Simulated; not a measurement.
# CaPb: which structure is lowest, part 3 of 3

Which of 2 starting structures gives the lowest energy for CaPb? Each is relaxed alike.

DFT PBE, scalar-relativistic, plane waves, PAW.

**10. Full relaxation (candidate B)**

The input, input.yaml:

```yaml
crystal:
  lattice:
    - [6.9263934549, 0.0, 0.0]
    - [-3.4631967275, 5.9984326886, 0.0]
    - [0.0, 0.0, 5.3341504956]
  atoms:
    - { symbol: Ca, position: [0.5, 0.0, 0.0] }
    - { symbol: Ca, position: [0.5, 0.5, 0.0] }
    - { symbol: Ca, position: [0.0, 0.5, 0.0] }
    - { symbol: Pb, position: [0.0, 0.0, 0.0] }
    - { symbol: Pb, position: [0.3333333333, 0.6666666667, 0.5] }
    - { symbol: Pb, position: [0.6666666667, 0.3333333333, 0.5] }
basis:
  ecutwfc: 420
kpoints:
  mp_grid: { grid: [6, 6, 8] }
hamiltonian:
  xc: pbe
scf:
  occupations: { method: gaussian, width: 0.1 }
output:
  forces: true
  stress: true
  eigenvalues: true
relax:
  adjacent_minimum: "off"
  f_tol: 0.01
  max_steps: 80
  cell: { stress_tol: 0.05 }
```

Run with:

```sh
$ dft run input.yaml --threads 1 --pin off --max-ram 2560MiB --backend cpu --events-out ev --progress --plain --runs-dir out
```

What it wrote:

```text
Warning: RAYON_NUM_THREADS=1 ignored (pool sized by the plan → 1); use --threads N
Engine: dft, x86_64-unknown-linux-gnu
Pseudopotentials: kind: paw
Pseudopotential: Ca, paw, valence charge 10, recommended cutoff 420 eV (normal), Ca.paw
Pseudopotential: Pb, paw, valence charge 14, recommended cutoff 420 eV (normal), Pb.paw
Functional definition: PBE
  parameter kappa = 0.804
  parameter beta = 0.06672455060314922
  exchange = pbe_x(kappa = kappa, mu = beta*pi^2/3)
  correlation = pbe_c(beta = beta)
Crystal: 6 atoms, lattice volume = 221.621 Å³
Basis set: ecut = 420 eV, 4331 PW (Γ), exchange–correlation on 96×96×72 points (8 copies of the dense FFT grid, shifted against one another)
Bands: 44, of which v1, the nominal top of the filled ones, is band 36 counted from 1 (35 counted from 0)
Symmetry: 24 space group operations
Space group: P6/mmm (ITA 191), of the structure as read, at distance tolerance 6.1e-5 Å
k-points: 35 of 288
Non-local potential: Ca, projectors of the file, l = 0: 3, l = 1: 2, l = 2: 2
Non-local potential: Pb, projectors of the file, l = 0: 2, l = 1: 2, l = 2: 2, l = 3: 2
PAW form: soft (Blöchl's): semilocal exchange-correlation on the pseudo side does not see the compensation charge
PAW one-centre angular grid: Ca, 110 points (default); XC on 64 Gauss nodes
PAW one-centre angular grid: Pb, 590 points (default); XC on 64 Gauss nodes
Initial density: superposition of atomic densities (neutral atoms: chi_scale 0, normalization atom), corrected by the library's trained network
Initial wavefunctions: pseudopotential atomic-orbital guess
Functional: x = pbe(κ = 0.804, μ = 0.2195149727645171), c = pbe(β = 0.06672455060314922)
SCF iter   1: F=—  HF=-41170.777966 eV  |F-HF|=—  |Δ(HF+E_count)|=         —  Δρ=3.36e-3  dr2=7.99e-2  ethr=1.77e-3  ⟨swp⟩=12.1  Hψ=8358  notcnv=0
preconditioner: auto → LDOS  [metal: Δε(μ)=0.046 eV  Ē_g=13.377 eV  σ=0.100 eV  W_gap=0.25  n_scr=44 (ndim 8)  ℏωp=17.3 eV  f_vac=0.042  D(μ)=3.03/eV (n_scr^D=8)  β→1.0]
SCF iter   2: F=—  HF=-41170.762285 eV  |F-HF|=—  |Δ(HF+E_count)|=   1.57e-2  Δρ=1.01e-3  dr2=5.14e-3  ethr=1.11e-4  ⟨swp⟩=2.0  Hψ=2168  notcnv=0  defer=27
SCF iter   3: F=—  HF=-41170.762222 eV  |F-HF|=—  |Δ(HF+E_count)|=   6.33e-5  Δρ=3.18e-4  dr2=3.66e-4  ethr=7.14e-6  ⟨swp⟩=2.0  Hψ=1763  notcnv=0  defer=27
SCF iter   4: F=—  HF=-41170.762176 eV  |F-HF|=—  |Δ(HF+E_count)|=   4.51e-5  Δρ=8.18e-5  dr2=1.56e-5  ethr=5.08e-7  ⟨swp⟩=2.5  Hψ=2709  notcnv=0  defer=27
SCF iter   5: F=—  HF=-41170.762195 eV  |F-HF|=—  |Δ(HF+E_count)|=   1.89e-5  Δρ=3.09e-5  dr2=2.22e-6  ethr=2.17e-8  ⟨swp⟩=2.0  Hψ=2737  notcnv=0  defer=27
SCF iter   6: F=—  HF=-41170.762195 eV  |F-HF|=—  |Δ(HF+E_count)|=   3.24e-7  Δρ=7.08e-6  dr2=1.04e-7  ethr=3.09e-9  ⟨swp⟩=2.0  Hψ=2312  notcnv=0  defer=27
SCF iter   7: F=-41170.762195 eV  HF=-41170.762195 eV  |F-HF|=4.37e-10  |Δ(HF+E_count)|=   1.03e-8  Δρ=1.63e-6  dr2=6.87e-9  ethr=1.39e-10  ⟨swp⟩=11.3  Hψ=7233  notcnv=0
SCF 1 converged in 7 iterations: F = -41170.762195 eV  dr2 = 6.87e-9
relax step   1: F+E_penalty+E_count = -41170.76219506 eV  Δ(F+E_penalty+E_count) = +0.000e0 eV  max|allowed force component| = 1.110e-16 eV/Å  Δτ_max = 0.0000 Å  P = +0.077 GPa  Ω = 221.621 Å³  (7 SCF iters, dr2 threshold 1.00e-7 eV, accepted)
Crystal: 6 atoms, lattice volume = 221.986 Å³
Basis set: ecut = 420 eV, 4319 PW (Γ), exchange–correlation on 96×96×72 points (8 copies of the dense FFT grid, shifted against one another)
Initial density: handed on by an earlier stage of this run
Initial wavefunctions: those handed on with the density
iter 1 solved again at ethr=2.38e-6 eV; its pass at ethr=3.10e-3 eV (dr2=1.72e-3 eV) is discarded
SCF iter   1: F=—  HF=-41170.767721 eV  |F-HF|=—  |Δ(HF+E_count)|=         —  Δρ=4.62e-4  dr2=1.48e-3  ethr=2.38e-6  ⟨swp⟩=2.7  Hψ=8631  notcnv=0
preconditioner: auto → LDOS  [metal: Δε(μ)=0.029 eV  Ē_g=13.350 eV  σ=0.100 eV  W_gap=0.16  n_scr=44 (ndim 8)  ℏωp=17.3 eV  f_vac=0.041  D(μ)=3.29/eV (n_scr^D=20)  β→1.0]
SCF iter   2: F=—  HF=-41170.767412 eV  |F-HF|=—  |Δ(HF+E_count)|=   3.08e-4  Δρ=1.63e-4  dr2=1.09e-4  ethr=2.05e-6  ⟨swp⟩=2.1  Hψ=1875  notcnv=0
SCF iter   3: F=—  HF=-41170.767427 eV  |F-HF|=—  |Δ(HF+E_count)|=   1.48e-5  Δρ=9.92e-5  dr2=1.94e-5  ethr=1.52e-7  ⟨swp⟩=2.1  Hψ=2289  notcnv=0
SCF iter   4: F=—  HF=-41170.767419 eV  |F-HF|=—  |Δ(HF+E_count)|=   8.30e-6  Δρ=1.62e-5  dr2=7.79e-7  ethr=2.70e-8  ⟨swp⟩=2.0  Hψ=2351  notcnv=0
SCF iter   5: F=-41170.767419 eV  HF=-41170.767419 eV  |F-HF|=7.41e-9  |Δ(HF+E_count)|=   9.34e-8  Δρ=3.25e-6  dr2=3.07e-8  ethr=5.25e-10  ⟨swp⟩=7.9  Hψ=6340  notcnv=0
SCF 2 converged in 5 iterations: F = -41170.767419 eV  dr2 = 3.07e-8
relax step   2: F+E_penalty+E_count = -41170.76741913 eV  Δ(F+E_penalty+E_count) = -5.224e-3 eV  max|allowed force component| = 1.449e-16 eV/Å  Δτ_max = 0.0000 Å  P = +0.064 GPa  Ω = 221.986 Å³  energy of the carried Pulay correction = -2.448e-5 eV  (5 SCF iters, dr2 threshold 3.78e-7 eV, accepted)
Crystal: 6 atoms, lattice volume = 222.955 Å³
iter 1 solved again at ethr=2.23e-6 eV; its pass at ethr=3.10e-3 eV (dr2=1.60e-3 eV) is discarded
SCF iter   1: F=—  HF=-41170.769118 eV  |F-HF|=—  |Δ(HF+E_count)|=         —  Δρ=4.42e-4  dr2=1.53e-3  ethr=2.23e-6  ⟨swp⟩=2.8  Hψ=8061  notcnv=0
preconditioner: auto → LDOS  [metal: Δε(μ)=0.042 eV  Ē_g=13.359 eV  σ=0.100 eV  W_gap=0.23  n_scr=44 (ndim 8)  ℏωp=17.2 eV  f_vac=0.040  D(μ)=3.28/eV (n_scr^D=20)  β→1.0]
SCF iter   2: F=—  HF=-41170.768730 eV  |F-HF|=—  |Δ(HF+E_count)|=   3.88e-4  Δρ=1.72e-4  dr2=1.06e-4  ethr=2.12e-6  ⟨swp⟩=2.0  Hψ=2024  notcnv=0
SCF iter   3: F=—  HF=-41170.768720 eV  |F-HF|=—  |Δ(HF+E_count)|=   1.01e-5  Δρ=1.00e-4  dr2=2.34e-5  ethr=1.47e-7  ⟨swp⟩=2.0  Hψ=2811  notcnv=0
SCF iter   4: F=—  HF=-41170.768741 eV  |F-HF|=—  |Δ(HF+E_count)|=   2.06e-5  Δρ=1.66e-5  dr2=8.10e-7  ethr=3.25e-8  ⟨swp⟩=2.0  Hψ=2107  notcnv=0
SCF iter   5: F=-41170.768741 eV  HF=-41170.768741 eV  |F-HF|=8.64e-9  |Δ(HF+E_count)|=   5.78e-9  Δρ=3.71e-6  dr2=3.99e-8  ethr=9.46e-11  ⟨swp⟩=7.8  Hψ=7163  notcnv=0
SCF 3 converged in 5 iterations: F = -41170.768741 eV  dr2 = 3.99e-8
relax step   3: F+E_penalty+E_count = -41170.76874054 eV  Δ(F+E_penalty+E_count) = -1.321e-3 eV  max|allowed force component| = 7.401e-17 eV/Å  Δτ_max = 0.0000 Å  P = -0.019 GPa  Ω = 222.955 Å³  energy of the carried Pulay correction = -9.142e-5 eV  (5 SCF iters, dr2 threshold 6.81e-8 eV, accepted)
Initial wavefunctions: pseudopotential atomic-orbital guess (no wavefunctions were taken with the density)
iter 1 solved again at ethr=6.26e-7 eV; its pass at ethr=3.10e-3 eV (dr2=4.51e-4 eV) is discarded
SCF iter   1: F=—  HF=-41170.768800 eV  |F-HF|=—  |Δ(HF+E_count)|=         —  Δρ=1.69e-5  dr2=9.76e-8  ethr=6.26e-7  ⟨swp⟩=3.1  Hψ=12142  notcnv=0
eigensolver tolerance schedule: the retry pair's looser diagonalisation over-reported the residual by 4619.57 of it (diagonalisation noise at 14.08 of the residual, at the tolerance the schedule requests for it); recorded, not acted on — ethr = c·dr2/N_el stays at c = 1.0e-1
preconditioner: auto → LDOS  [metal: Δε(μ)=0.035 eV  Ē_g=13.347 eV  σ=0.100 eV  W_gap=0.20  n_scr=44 (ndim 8)  ℏωp=17.2 eV  f_vac=0.040  D(μ)=3.23/eV (n_scr^D=20)  β→1.0]
SCF iter   2: F=—  HF=-41170.768836 eV  |F-HF|=—  |Δ(HF+E_count)|=   3.54e-5  Δρ=2.45e-6  dr2=1.58e-8  ethr=1.36e-10  ⟨swp⟩=3.0  Hψ=3699  notcnv=0
SCF iter   3: F=—  HF=-41170.768836 eV  |F-HF|=—  |Δ(HF+E_count)|=   1.41e-9  Δρ=1.22e-6  dr2=3.73e-9  ethr=2.19e-11  ⟨swp⟩=2.0  Hψ=2386  notcnv=0
SCF iter   4: F=—  HF=-41170.768836 eV  |F-HF|=—  |Δ(HF+E_count)|=   3.00e-9  Δρ=4.93e-7  dr2=3.67e-10  ethr=5.17e-12  ⟨swp⟩=2.0  Hψ=2336  notcnv=0
SCF iter   5: F=-41170.768836 eV  HF=-41170.768836 eV  |F-HF|=2.11e-10  |Δ(HF+E_count)|=   1.86e-9  Δρ=1.60e-7  dr2=3.42e-11  ethr=1.00e-12  ⟨swp⟩=8.9  Hψ=6631  notcnv=0
SCF 4 converged in 5 iterations: F = -41170.768836 eV  dr2 = 3.42e-11
relax step   4: F+E_penalty+E_count = -41170.76883561 eV  Δ(F+E_penalty+E_count) = -9.508e-5 eV  max|allowed force component| = 3.701e-17 eV/Å  Δτ_max = 0.0000 Å  P = -0.019 GPa  Ω = 222.955 Å³  stress off target by 2.79e-2 GPa  SCF on the basis re-selected at this cell (its energy is not comparable with the rows above)  (5 SCF iters)
basis re-selected at this cell: Δ(F+E_penalty+E_count) = -9.508e-5 eV, ΔP = -0.000 GPa vs the last step (what re-selecting the basis moved, of the pressure what is left beyond the Pulay correction that the steps carried, after the strain that the cell walked since its last selection, with what the two solves' SCF thresholds leave and, on support functions, any second-order correction that the steps lacked; it is no measure of the basis error at this ecutwfc). This SCF's stress stands 2.79e-2 GPa from its target on what of the cell is left free (relax.cell.stress_tol is 5.00e-2 GPa) and its largest allowed force component is 3.70e-17 eV/Å (relax.f_tol is 1.00e-2 eV/Å): within both
SCF converged after 5 iterations
Free energy (F): -41170.768836 eV
Harris-Foulkes:  -41170.768836 eV  (|F-HF|=2.11e-10)
Internal energy: -41170.752665 eV  (E = F + TS)
E sigma→0 (E₀):  -41170.760750 eV
Entropy (-TS):   -0.016171 eV (-2.695 meV/atom)
Fermi energy:    6.538975 eV
--- Per-component energies (eV) ---
  E_band       = -735.336379
  E_kinetic    = 1702.379968
  E_local      = -6408.292324  (includes V_loc(G=0)·N_el)
  E_nonlocal   = 1239.291438
  E_hartree    = 2423.337442
  E_xc         = -1069.760904
  E_vxc        = -905.933880  (∫ρ·V_xc dr)
  E_paw        = -33798.422999  (= ΣΔE_a)
  E_vpaw       = -1209.456929  (= ΣTr[D̂ρ^β])
  E_aug_tail   = 0.000125  (compensation charges beyond the density's cutoff)
  E_ewald      = -5259.285412
  E_smearing   = -0.016171  (= −TS)
  E_closure    = 0.000000  (closes the sum)
  Σ components = -41170.768836   (vs F -41170.768836, Δ=0.00e0)
--- Forces (eV/Å), atoms counted from 1 ---
  atom   1  Ca     0.00000000     0.00000000     0.00000000
  atom   2  Ca     0.00000000     0.00000000     0.00000000
  atom   3  Ca    -0.00000000     0.00000000     0.00000000
  atom   4  Pb     0.00000000    -0.00000000     0.00000000
  atom   5  Pb    -0.00000000     0.00000000     0.00000000
  atom   6  Pb     0.00000000    -0.00000000     0.00000000
  max |Σ_I F_I| component: 1.85e-17 eV/Å
--- Stress (GPa, compression-positive) ---
       -0.015310      -0.000000       0.000000
       -0.000000      -0.015310       0.000000
        0.000000       0.000000      -0.027867
  P = ⅓ Tr σ = -0.0195 GPa (-0.195 kbar)
--- Band table (eV; the first three rows and the last of 35) ---
  k-point 0: bands = ["-34.7704", "-34.7401", "-34.7401", "-16.0131", "-15.8447", "-15.8447", "-15.7924", "-15.7549", "-15.7549", "-15.6833", "-15.6833", "-15.6796", "-10.0486", "-10.0486", "-10.0215", "-10.0215", "-9.9759", "-9.9759", "-9.9754", "-9.9754", "-9.9501", "-9.9437", "-9.9083", "-9.8685", "-9.8685", "-9.7037", "-9.7037", "-2.3367", "-1.1216", "-0.9291", "4.8559", "4.8559", "5.4699", "5.6073", "5.6073", "5.7404", "6.4318", "8.1847", "8.1847", "8.3445", "8.7741", "8.7741", "8.9494", "8.9494"]
  k-point 1: bands = ["-34.7703", "-34.7401", "-34.7401", "-16.0121", "-15.8449", "-15.8449", "-15.7939", "-15.7548", "-15.7548", "-15.6833", "-15.6833", "-15.6796", "-10.0482", "-10.0482", "-10.0218", "-10.0218", "-9.9781", "-9.9781", "-9.9741", "-9.9741", "-9.9489", "-9.9430", "-9.9093", "-9.8686", "-9.8686", "-9.7037", "-9.7037", "-2.2821", "-1.1295", "-0.9452", "4.9490", "4.9490", "5.0852", "5.5031", "5.6568", "5.6568", "6.9944", "8.0050", "8.1124", "8.1124", "8.1433", "8.1433", "9.3906", "9.6358"]
  k-point 2: bands = ["-34.7703", "-34.7401", "-34.7401", "-16.0099", "-15.8453", "-15.8453", "-15.7975", "-15.7546", "-15.7546", "-15.6835", "-15.6835", "-15.6795", "-10.0471", "-10.0471", "-10.0223", "-10.0223", "-9.9834", "-9.9834", "-9.9710", "-9.9710", "-9.9464", "-9.9409", "-9.9117", "-9.8689", "-9.8689", "-9.7036", "-9.7036", "-2.1351", "-1.1608", "-0.9835", "4.3042", "5.2074", "5.2074", "5.5827", "5.8041", "5.8041", "7.0710", "7.4557", "7.4557", "7.9921", "7.9927", "7.9927", "9.4716", "9.8916"]
  k-point 34: bands = ["-34.7552", "-34.7552", "-34.7401", "-15.8836", "-15.8836", "-15.7955", "-15.7785", "-15.7785", "-15.7543", "-15.7375", "-15.7276", "-15.7276", "-10.0612", "-10.0369", "-10.0369", "-10.0063", "-9.9918", "-9.9790", "-9.9790", "-9.9658", "-9.9411", "-9.9231", "-9.9231", "-9.8693", "-9.8693", "-9.6995", "-9.6995", "-1.4777", "-1.4777", "-1.1266", "3.9908", "3.9908", "4.5552", "6.1543", "6.1543", "6.3261", "6.3261", "7.4027", "8.1675", "8.4538", "9.1269", "9.1497", "9.1497", "9.4506"]
--- Relaxed structure (3 steps of the walk, 3 accepted, 1 SCFs on fresh bases) ---
  F+E_penalty+E_count = -41170.76883561 eV   max|allowed force component| = 3.701e-17 eV/Å   (the final SCF, on the basis selected at the relaxed cell)
  cell:  # Å, volume = 222.9555 Å³
    - [6.985919759950806, 2.911550576718366e-11, 0.0]
    - [-3.4929598800006176, 6.049983980902527, 0.0]
    - [0.0, 0.0, 5.2752166848709825]
  atoms:
    - { symbol: Ca, position: [0.5, 0.0, 0.0] }
    - { symbol: Ca, position: [0.5, 0.5000000000000001, 0.0] }
    - { symbol: Ca, position: [-5.551115123125783e-17, 0.5, 0.0] }
    - { symbol: Pb, position: [-2.342208369403337e-35, 4.905269631966723e-36, 0.0] }
    - { symbol: Pb, position: [0.3333333333333333, 0.6666666666666669, 0.5] }
    - { symbol: Pb, position: [0.6666666666666667, 0.33333333333333337, 0.5] }
```

Run time: 86 s. Hardware: 1 thread of Intel Xeon Platinum 8375C at 2.90GHz (Ice Lake), shared host; peak memory 0.64 GiB.

The steps of the relaxation:

| step | energy from step 1 (eV/cell) | largest force component (eV/Å) | pressure (GPa) | volume (Å³) |
| --- | --- | --- | --- | --- |
| 1 | 0.0000 | 0.0000 | 0.08 | 221.62 |
| 2 | -0.0052 | 0.0000 | 0.06 | 221.99 |
| 3 | -0.0065 | 0.0000 | -0.02 | 222.96 |
| 4 | -0.0066 | 0.0000 | -0.02 | 222.96 |

Step 1 is the start. Step 4 repeats the geometry before it on a plane-wave basis chosen anew for that cell, so its energy need not be comparable with the rows above.

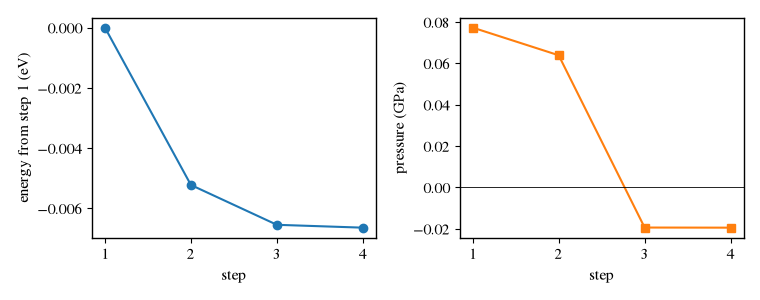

Energy and pressure along the relaxation.

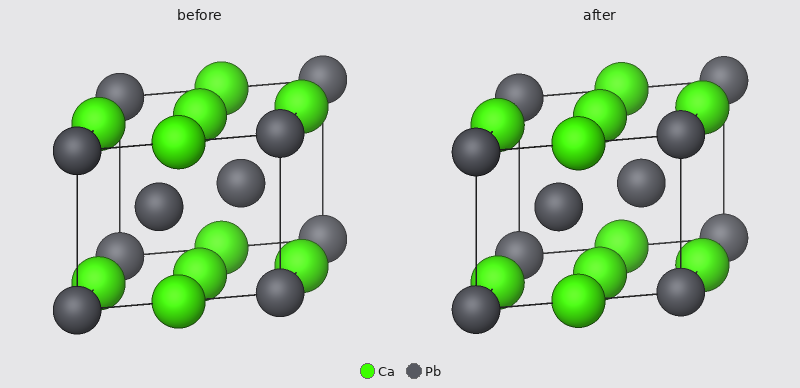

The structure before (left) and after (right) the relaxation, drawn at the same scale. The change is too small to see at this scale.

|  | before | after | change |
| --- | --- | --- | --- |
| a (Å) | 6.926 | 6.986 | +0.9 % |
| b (Å) | 6.926 | 6.986 | +0.9 % |
| c (Å) | 5.334 | 5.275 | -1.1 % |
| volume (Å³/atom) | 36.94 | 37.16 | +0.6 % |
| shortest distance (Å) | 3.333 | 3.320 | -0.4 % |
| space group (0.01 Å) | P6/mmm | P6/mmm | same |

Forces and stress were held to the start's 24 operations: a distortion of lower symmetry was not tested.

**11. Results**

The summary covers parts 1 to 3.

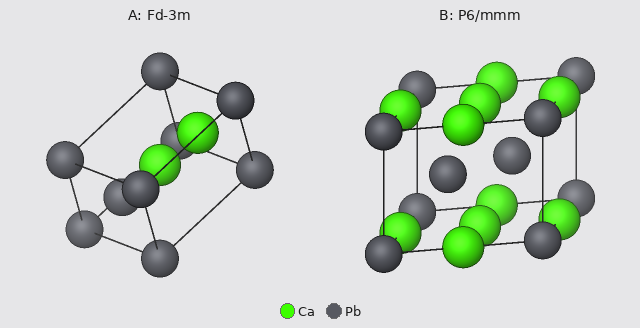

The relaxed structures, one cell each, at one scale.

Formation energies count from the elements, computed with the same settings in runs not shown here.

Rows marked E are candidates relaxed earlier by the same steps.

```
candidate                                                              start  space group at the end  atoms  volume (Å³/atom)  energy above the lowest (meV/atom)  gap on the mesh (eV)  formation energy (eV/atom)
       E1  structure listed in a database for this formula (P4/mmm, No. 123)                  P4/mmm      2             30.26                                 0.0                  0.00                      -0.527
       E2                           nickel arsenide type (P6_3/mmc, No. 194)                P6_3/mmc      4             32.37                                95.5                  0.00                      -0.431
        A                                   NaTl (B32) type (Fd-3m, No. 227)                   Fd-3m      4             32.83                               298.7                  0.00                      -0.228
        B                                        CoSn type (P6/mmm, No. 191)                  P6/mmm      6             37.16                               369.9                  0.00                      -0.157
```

In words: The lowest is E1, in P4/mmm; E2 follows 95 meV/atom higher. The ranking holds among these candidates alone. With -0.53 eV/atom the lowest lies under the elements, which doesn't yet make it stable against other compounds of them. Spin-orbit coupling is left out for Pb.
